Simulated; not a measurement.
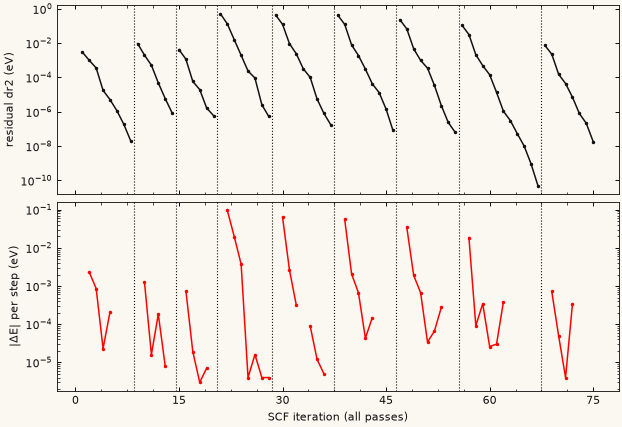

The plot shows the SCF iterations of a calculation: density residual dr2, step-to-step change of the Harris–Foulkes energy. Each stretch between dotted lines is the SCF of one geometry step of a relaxation. Energy differences below 3 × 10⁻⁶ eV aren't drawn. The starting density is a sum of atomic densities corrected by a trained network.

System: HfO2 (P2_1/c, 12 atoms in the cell; volume × 1.10, shape and atoms relaxed).
Method: DFT PBE, scalar-relativistic, plane waves, PAW; cutoff 420 eV, 6×6×6 k-mesh, Gaussian smearing of 0.02 eV.

Was self-consistency reached?

It was still iterating, at step 75, when the time limit ended it. There are 9 passes, of 8, 6, 6, 8, 9, 9, 9, 12 and 8 iterations. In pass 9, the residual is still falling at the last step (down to 1.8 × 10⁻⁸).

Cost: the PBE fixed-volume relaxation behind this was stopped at its time limit after 6.1 min of wall time on 4 threads of Intel Xeon at 2.5 GHz (Skylake/Cascade Lake). Shared host; development build.
